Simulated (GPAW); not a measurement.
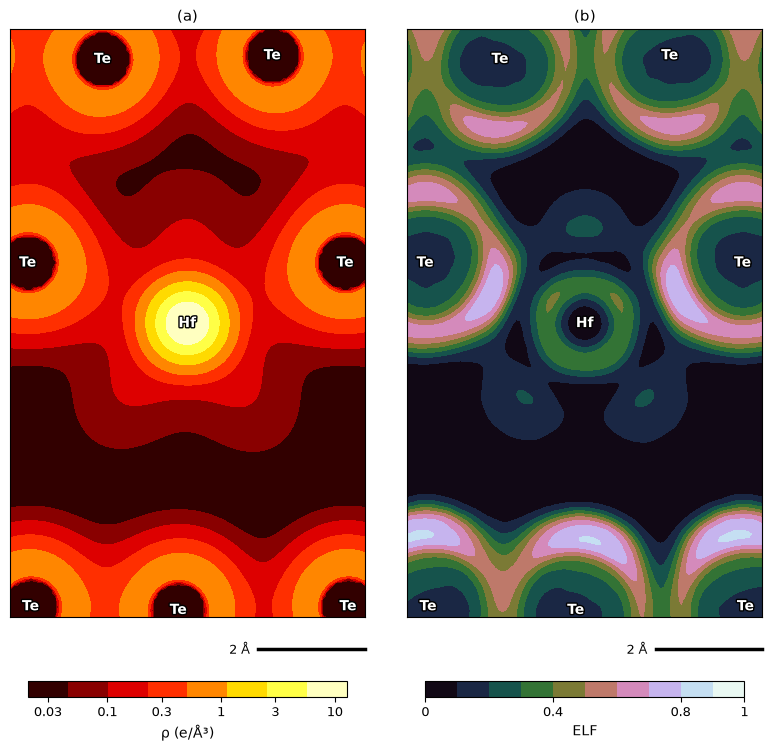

Figure. HfTe3. (a) valence charge density (pseudo); (b) electron localisation function on the (010) plane of the conventional cell.

Space group P2₁/m; a structure from a database of computed crystals, not necessarily the ambient phase; computed pressure about −3 GPa in this cell.

These are results of Kohn-Sham DFT of a periodic cell, PBEsol, PAW data sets made by gpaw-setup for the functional in GPAW 26.7.0, not measurements.

In a PAW calculation such maps are meaningful between the atoms, not at the nuclei.

```
Hf Te
1.0
     5.94675    0.00000    0.00000
     0.00000    3.98451    0.00000
    -1.41911    0.00000   10.32160
Hf Te
2 6
Direct
  0.71275 0.25000 0.84097
  0.28725 0.75000 0.15903
  0.09764 0.25000 0.32667
  0.90236 0.75000 0.67333
  0.23738 0.25000 0.95047
  0.76262 0.75000 0.04953
  0.56135 0.25000 0.32003
  0.43865 0.75000 0.67997
```

### What does the map show?

The plane passes through Hf and Te nuclei.
Te–Te (2.77 Å): ρ is about 0.41 e/Å³ halfway; the ELF reaches about 0.50 near the midpoint.
Hf–Te (3.17 Å): ρ is about 0.22 e/Å³ halfway; the ELF peaks at about 0.80 in the valence shell of Te, 1.3 Å from its nucleus, and is about 0.60 at the midpoint.
Te–Te (3.18 Å): ρ at the midpoint is about 0.2 e/Å³; the ELF peaks at about 0.50 in the valence shell of Te, 1.2 Å from its nucleus, and is about 0.35 at the midpoint.
Between the atoms the lowest density in this plane is 0.01 e/Å³.

Run time: the PBEsol single point behind this (8 atoms in its input) took 8 min (wall time) on one thread of Arm Neoverse V2. The host was shared, so the time is rough.
